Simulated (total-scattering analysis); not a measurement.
# Who sits next to whom in liquid MnO?

The sample is liquid MnO at 3190 K, 512 atoms in a periodic box. The method: classical molecular dynamics, Morse and Coulomb pair potential with partial charges (Pedone, Malavasi, Menziani, Cormack and Segre, J. Phys. Chem. B 110, 11780 (2006)). The density is 3.12 g/cm³. All curves are averages over 5.2 ps.

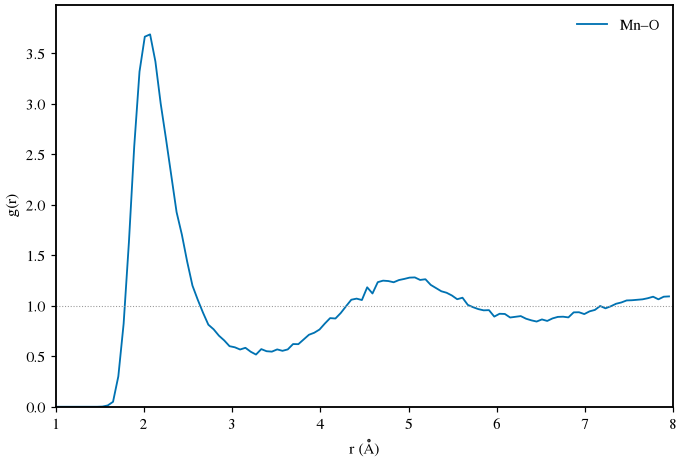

Mn–Mn and O–O are left out.

**How far apart are the nearest Mn–O neighbours?** 2.04 Å, where the Mn–O curve has its first maximum.

**Up to what distance does the first shell of O around Mn reach?** To the first minimum, 3.30 Å.

**Each Mn has 4.51 O neighbours in that shell. The sample holds 50.0 % Mn and 50.0 % O atoms. How many Mn surround each O?** 4.51 × 50.0/50.0 = 4.51, since both counts are of the same pairs.

Unless a measurement is named, the values are calculated.

The run (LAMMPS, dynamics of 58029 steps in all, MnO, 512 atoms) took 86 s on 1 thread of AMD EPYC 9R45 (Zen 5), shared host.
